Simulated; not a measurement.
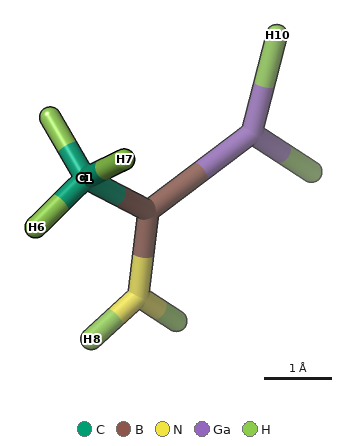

Figure 1. The structure as given in the input (stick view, seen at a tilt; atoms are numbered from 1 in the order of the input). Sticks mark near contacts. Bond lengths as drawn: B–C 1.57 Å, B–Ga 2.12 Å, B–N 1.39 Å, C–H 1.10 Å, Ga–H 1.58 to 1.59 Å and H–N 1.01 Å.

Molecular dynamics, with input and output: CH₇BGaN (part 1 of 2)

System: CH₇BGaN, SMILES C[B](N)[GaH2].
Method: RKS PBE-d4/def2-SVP.

The geometry comes from this level: PBE0-D4/def2-TZVP. Figures and captions count atoms from 1; the log counts them from 0 in places.

## Input
```yaml
crystal:
  periodic: [false, false, false]
  atoms:
    - {symbol: C, position_ang: [-0.483132, 1.456391, 0.267102]}
    - {symbol: B, position_ang: [-0.083362, -0.060437, 0.166581]}
    - {symbol: N, position_ang: [-0.462828, -0.946936, 1.172110]}
    - {symbol: Ga, position_ang: [1.028190, -0.891067, -1.433860]}
    - {symbol: H, position_ang: [-1.066880, 1.762163, -0.608167]}
    - {symbol: H, position_ang: [-1.061772, 1.708502, 1.162992]}
    - {symbol: H, position_ang: [0.408931, 2.092431, 0.252222]}
    - {symbol: H, position_ang: [-0.994074, -0.662410, 1.982687]}
    - {symbol: H, position_ang: [-0.238764, -1.927888, 1.166411]}
    - {symbol: H, position_ang: [1.582522, -0.087430, -2.677803]}
    - {symbol: H, position_ang: [1.371180, -2.443329, -1.450276]}
basis:
  gaussian: {orbitals: def2-SVP}
hamiltonian: {xc: {name: PBE}, dispersion: d4}
md: {timestep: 0.5 fs, n_steps: 20, ensemble: nve, temperature: 1000, initial_velocities: maxwell_boltzmann, seed: 146}
```

Launch command:
```bash
dft run in.yaml --threads 2 --pin off --events-out ev --progress --plain --max-ram 4352MiB
```

## Output
```
Functional definition: PBE
  name "PBE"
  cite "Perdew, Burke & Ernzerhof, Phys. Rev. Lett. 77, 3865 (1996) doi:10.1103/PhysRevLett.77.3865"
  parent pbe
  parameter kappa = 0.804
  parameter beta = 0.06672455060314922
  exchange = pbe_x(kappa = kappa, mu = beta*pi^2/3)
  correlation = pbe_c(beta = beta)
1245 factors; their error is unknown
mean field evaluation 1: about -55660.9726 eV, gradient 7.8e1 eV
mean field evaluation 2: about -55600.7798 eV, gradient 1.5e2 eV
mean field evaluation 4: about -55673.8791 eV, gradient 1.2e1 eV
mean field evaluation 8: about -55674.2654 eV, gradient 3.3e-1 eV
mean field evaluation 16: about -55674.2161 eV, gradient 1.1e-3 eV
mean field -55674.21611456 eV, -2045.9897048711 hartree, gradient 3.3e-6 eV, S^2 0.000000; 0 other end points of the search recorded, 0 dependent functions left out
the calculation of the forces begins
reference -55674.21615695 eV, -2045.9897064290 hartree; 28, 28 occupied and 81, 81 virtual orbitals, 1245 factors
md step     0: t =     0.00 fs  T =  1000.0 K  F+E_penalty+E_count = -55674.41872009 eV  E_kin = 1.163340 eV  conserved = -55673.25538010 eV  (29 SCF iters)
these checks for a lower state are left out or cut short: starts, cluster_reference, orbital_swaps, neighbouring_geometries, increment
1245 factors; their error is unknown
mean field -55674.19779261 eV, -2045.9890315519 hartree, gradient 2.0e-5 eV, S^2 0.000000; 0 other end points of the search recorded, 0 dependent functions left out
[... from here on the field's lines of each further geometry are left out, up to the last ...]
md step     1: t =     0.50 fs  T =   985.7 K  F+E_penalty+E_count = -55674.40055814 eV  E_kin = 1.146694 eV  conserved = -55673.25386435 eV  (29 SCF iters, 3 dispersion substeps)
md step     2: t =     1.00 fs  T =   909.8 K  F+E_penalty+E_count = -55674.30979787 eV  E_kin = 1.058447 eV  conserved = -55673.25135039 eV  (29 SCF iters, 3 dispersion substeps)
md step     3: t =     1.50 fs  T =   802.0 K  F+E_penalty+E_count = -55674.18194586 eV  E_kin = 0.932995 eV  conserved = -55673.24895046 eV  (29 SCF iters, 3 dispersion substeps)
md step     4: t =     2.00 fs  T =   692.2 K  F+E_penalty+E_count = -55674.05259350 eV  E_kin = 0.805292 eV  conserved = -55673.24730164 eV  (29 SCF iters, 3 dispersion substeps)
md step     5: t =     2.50 fs  T =   602.1 K  F+E_penalty+E_count = -55673.94703397 eV  E_kin = 0.700490 eV  conserved = -55673.24654355 eV  (30 SCF iters, 3 dispersion substeps)
md step     6: t =     3.00 fs  T =   542.4 K  F+E_penalty+E_count = -55673.87741417 eV  E_kin = 0.630948 eV  conserved = -55673.24646578 eV  (29 SCF iters, 3 dispersion substeps)
md step     7: t =     3.50 fs  T =   514.6 K  F+E_penalty+E_count = -55673.84536030 eV  E_kin = 0.598603 eV  conserved = -55673.24675760 eV  (29 SCF iters, 3 dispersion substeps)
md step     8: t =     4.00 fs  T =   515.1 K  F+E_penalty+E_count = -55673.84642829 eV  E_kin = 0.599208 eV  conserved = -55673.24722067 eV  (29 SCF iters, 3 dispersion substeps)
md step     9: t =     4.50 fs  T =   537.5 K  F+E_penalty+E_count = -55673.87317918 eV  E_kin = 0.625352 eV  conserved = -55673.24782761 eV  (29 SCF iters, 3 dispersion substeps)
md step    10: t =     5.00 fs  T =   573.6 K  F+E_penalty+E_count = -55673.91588954 eV  E_kin = 0.667257 eV  conserved = -55673.24863249 eV  (29 SCF iters, 3 dispersion substeps)
md step    11: t =     5.50 fs  T =   612.5 K  F+E_penalty+E_count = -55673.96213525 eV  E_kin = 0.712510 eV  conserved = -55673.24962538 eV  (29 SCF iters, 3 dispersion substeps)
md step    12: t =     6.00 fs  T =   641.9 K  F+E_penalty+E_count = -55673.99737428 eV  E_kin = 0.746745 eV  conserved = -55673.25062889 eV  (29 SCF iters, 3 dispersion substeps)
md step    13: t =     6.50 fs  T =   650.4 K  F+E_penalty+E_count = -55674.00796174 eV  E_kin = 0.756640 eV  conserved = -55673.25132178 eV  (29 SCF iters, 3 dispersion substeps)
md step    14: t =     7.00 fs  T =   631.5 K  F+E_penalty+E_count = -55673.98609638 eV  E_kin = 0.734697 eV  conserved = -55673.25139911 eV  (29 SCF iters, 3 dispersion substeps)
md step    15: t =     7.50 fs  T =   587.6 K  F+E_penalty+E_count = -55673.93429410 eV  E_kin = 0.683585 eV  conserved = -55673.25070910 eV  (28 SCF iters, 3 dispersion substeps)
md step    16: t =     8.00 fs  T =   531.3 K  F+E_penalty+E_count = -55673.86735207 eV  E_kin = 0.618112 eV  conserved = -55673.24924024 eV  (29 SCF iters, 3 dispersion substeps)
md step    17: t =     8.50 fs  T =   485.0 K  F+E_penalty+E_count = -55673.81155303 eV  E_kin = 0.564265 eV  conserved = -55673.24728838 eV  (28 SCF iters, 3 dispersion substeps)
md step    18: t =     9.00 fs  T =   474.8 K  F+E_penalty+E_count = -55673.79833316 eV  E_kin = 0.552344 eV  conserved = -55673.24598892 eV  (29 SCF iters, 3 dispersion substeps)
md step    19: t =     9.50 fs  T =   515.7 K  F+E_penalty+E_count = -55673.84668932 eV  E_kin = 0.599877 eV  conserved = -55673.24681185 eV  (29 SCF iters, 3 dispersion substeps)
the calculation of the forces begins
reference -55673.73858271 eV, -2045.9721558992 hartree; 28, 28 occupied and 81, 81 virtual orbitals, 1245 factors
1245 factors; their error is unknown
mean field -55673.73854101 eV, -2045.9721543668 hartree, gradient 1.7e-5 eV, S^2 0.000000; 1 other end points of the search recorded, 0 dependent functions left out
the calculation of the forces begins
reference -55673.73858271 eV, -2045.9721558992 hartree; 28, 28 occupied and 81, 81 virtual orbitals, 1245 factors
md step    20: t =    10.00 fs  T =   596.1 K  F+E_penalty+E_count = -55673.94312895 eV  E_kin = 0.693471 eV  conserved = -55673.24965750 eV  (30 SCF iters, 3 dispersion substeps)
```

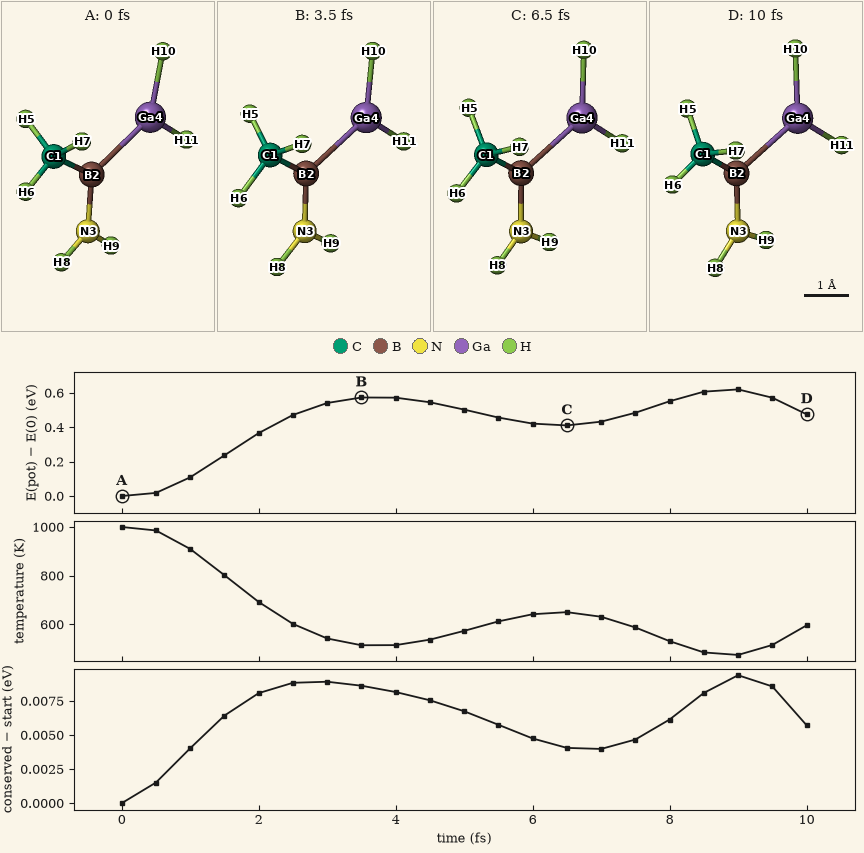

Figure 2. Frames of the molecular dynamics (ball-and-stick, seen at a tilt) above the curves, on which the letters mark them. The trajectory kept here has 21 frames over 10 fs. The temperature starts at 1000 K, ranges from 475 to 1000 K and averages 573 K over the second half. The potential energy ends 0.476 eV above its first value. The conserved quantity stays within 0.0094 eV. After an unweighted best fit of the last frame on the first, the root-mean-square displacement is 0.22 Å, and H10 has moved furthest (0.38 Å).

```
Total energy: -55673.94317065 eV, -2045.9796743675 hartree
Atom 0 at    -0.447042     1.495805     0.226515 Å, force     2.003435    -1.502657    -3.540330 eV/Å
Atom 1 at    -0.141796    -0.018450     0.143914 Å, force     0.699550    -1.829858     0.663476 eV/Å
Atom 2 at    -0.426862    -1.006353     1.144666 Å, force    -0.287324     1.700507    -0.476103 eV/Å
Atom 3 at     1.016819    -0.888836    -1.414945 Å, force    -0.162625     0.249096    -0.254193 eV/Å
Atom 4 at    -0.734089     1.781864    -0.815708 Å, force    -0.226815     0.413255     0.539652 eV/Å
Atom 5 at    -1.114054     1.657922     0.959986 Å, force    -3.128789     1.372369     3.002498 eV/Å
Atom 6 at     0.506074     1.967430     0.435985 Å, force     0.717407     0.599688     0.178395 eV/Å
Atom 7 at    -0.929401    -0.901744     2.030349 Å, force    -0.112322     0.294897     0.050328 eV/Å
Atom 8 at    -0.059992    -1.926362     1.047330 Å, force     0.357642    -1.194340    -0.156516 eV/Å
Atom 9 at     1.253754     0.034288    -2.742216 Å, force     0.162693    -0.467433     0.175690 eV/Å
Atom 10 at     1.562209    -2.419961    -1.287948 Å, force    -0.022854     0.364476    -0.182897 eV/Å
Dipole moment:    -0.227820    -0.068182     0.531268 e Å
```

## Trajectory as extended XYZ (Å, eV, eV/Å), 21 frames, from step=0 to step=20
```
11
Properties=species:S:1:pos:R:3:forces:R:3 step=0 time_fs=0.0 energy=-55674.41872 temperature=1000.0
C    -0.4831    1.4564    0.2671    0.0727  -0.3145  -0.0031
B    -0.0834   -0.0604    0.1666    0.1269   0.1034  -0.2611
N    -0.4628   -0.9469    1.1721    0.1163   0.1352  -0.2552
Ga    1.0282   -0.8911   -1.4339   -0.0870   0.0723   0.1243
H    -1.0669    1.7622   -0.6082   -0.2728   0.1520  -0.4341
H    -1.0618    1.7085    1.1630   -0.2863   0.1306   0.4419
H     0.4089    2.0924    0.2522    0.4340   0.3106  -0.0218
H    -0.9941   -0.6624    1.9827   -0.3644   0.1874   0.5588
H    -0.2388   -1.9279    1.1664    0.1474  -0.6813   0.0102
H     1.5825   -0.0874   -2.6778    0.0672   0.0762  -0.1442
H     1.3712   -2.4433   -1.4503    0.0461  -0.1719  -0.0157
11
Properties=species:S:1:pos:R:3:forces:R:3 step=1 time_fs=0.5 energy=-55674.40056 temperature=985.7
C    -0.4812    1.4578    0.2616   -0.0311  -0.1580   1.3857
B    -0.0871   -0.0556    0.1644    0.1571  -0.1357  -0.1058
N    -0.4604   -0.9511    1.1702   -0.4029   0.7618   0.3918
Ga    1.0277   -0.8911   -1.4330   -0.1466   0.1478   0.1637
H    -1.0348    1.7503   -0.6180   -0.6331   0.3873  -0.8066
H    -1.0809    1.7032    1.1942    0.3016  -0.0481  -0.6151
H     0.4229    2.0884    0.2608    0.2396   0.1992   0.0182
H    -1.0027   -0.6688    2.0035    0.1632  -0.0883  -0.2472
H    -0.2276   -1.9252    1.1583    0.1852  -0.9050   0.0252
H     1.5627   -0.0807   -2.6766    0.0933   0.0869  -0.1881
H     1.3775   -2.4349   -1.4408    0.0736  -0.2479  -0.0217
11
Properties=species:S:1:pos:R:3:forces:R:3 step=2 time_fs=1.0 energy=-55674.30980 temperature=909.8
C    -0.4792    1.4593    0.2563   -0.0201  -0.0402   2.4924
B    -0.0908   -0.0507    0.1622    0.1867  -0.3757   0.0524
N    -0.4581   -0.9552    1.1684   -0.8078   1.2150   0.9067
Ga    1.0272   -0.8911   -1.4321   -0.2009   0.2215   0.1947
H    -1.0043    1.7394   -0.6297   -0.9320   0.5937  -1.1301
H    -1.0993    1.6978    1.2239    0.7397  -0.1476  -1.4334
H     0.4375    2.0849    0.2694    0.0222   0.0756   0.0478
H    -1.0109   -0.6755    2.0237    0.5986  -0.3049  -0.9207
H    -0.2161   -1.9246    1.1503    0.1984  -1.0136   0.0413
H     1.5432   -0.0739   -2.6759    0.1152   0.0926  -0.2243
H     1.3840   -2.4270   -1.4314    0.1000  -0.3165  -0.0268
11
Properties=species:S:1:pos:R:3:forces:R:3 step=3 time_fs=1.5 energy=-55674.18195 temperature=802.0
C    -0.4773    1.4607    0.2516    0.0312   0.0662   3.2676
B    -0.0945   -0.0459    0.1600    0.2174  -0.6143   0.2067
N    -0.4559   -0.9591    1.1667   -1.0763   1.4660   1.2647
Ga    1.0268   -0.8911   -1.4311   -0.2491   0.2920   0.2165
H    -0.9760    1.7299   -0.6442   -1.1299   0.7481  -1.3329
H    -1.1159    1.6920    1.2501    1.0437  -0.1864  -2.0309
H     0.4521    2.0816    0.2781   -0.1987  -0.0465   0.0656
H    -1.0177   -0.6829    2.0416    0.9254  -0.4572  -1.4331
H    -0.2040   -1.9265    1.1424    0.1792  -0.9854   0.0588
H     1.5239   -0.0667   -2.6757    0.1327   0.0924  -0.2517
H     1.3907   -2.4199   -1.4221    0.1243  -0.3749  -0.0312
11
Properties=species:S:1:pos:R:3:forces:R:3 step=4 time_fs=2.0 energy=-55674.05259 temperature=692.2
C    -0.4754    1.4621    0.2475    0.0560   0.1832   3.6940
B    -0.0981   -0.0413    0.1579    0.2507  -0.8492   0.3503
N    -0.4539   -0.9627    1.1653   -1.2116   1.5211   1.4726
Ga    1.0263   -0.8911   -1.4302   -0.2903   0.3578   0.2286
H    -0.9504    1.7222   -0.6619   -1.2051   0.8354  -1.3562
H    -1.1300    1.6858    1.2715    1.2415  -0.1830  -2.4467
H     0.4662    2.0782    0.2870   -0.4058  -0.1560   0.0718
H    -1.0223   -0.6913    2.0562    1.1469  -0.5508  -1.7872
H    -0.1916   -1.9307    1.1346    0.1257  -0.8233   0.0777
H     1.5049   -0.0594   -2.6760    0.1461   0.0854  -0.2695
H     1.3977   -2.4137   -1.4128    0.1459  -0.4207  -0.0354
11
Properties=species:S:1:pos:R:3:forces:R:3 step=5 time_fs=2.5 energy=-55673.94703 temperature=602.1
C    -0.4734    1.4636    0.2441    0.0183   0.3181   3.7897
B    -0.1016   -0.0368    0.1558    0.2876  -1.0775   0.4774
N    -0.4521   -0.9660    1.1641   -1.2297   1.4142   1.5472
Ga    1.0258   -0.8911   -1.4293   -0.3241   0.4171   0.2312
H    -0.9277    1.7165   -0.6827   -1.1619   0.8538  -1.1767
H    -1.1411    1.6792    1.2871    1.3598  -0.1515  -2.7209
H     0.4794    2.0744    0.2960   -0.5857  -0.2449   0.0682
H    -1.0242   -0.7011    2.0665    1.2737  -0.5939  -1.9967
H    -0.1788   -1.9369    1.1271    0.0421  -0.5544   0.0978
H     1.4863   -0.0519   -2.6771    0.1557   0.0712  -0.2776
H     1.4051   -2.4085   -1.4036    0.1642  -0.4521  -0.0396
```

Timing: a run of the calculation behind this (11 atoms in its input) needed 46 s of wall time on 2 threads of Intel Xeon Platinum 8259CL. The host was shared, and the program was a development build.
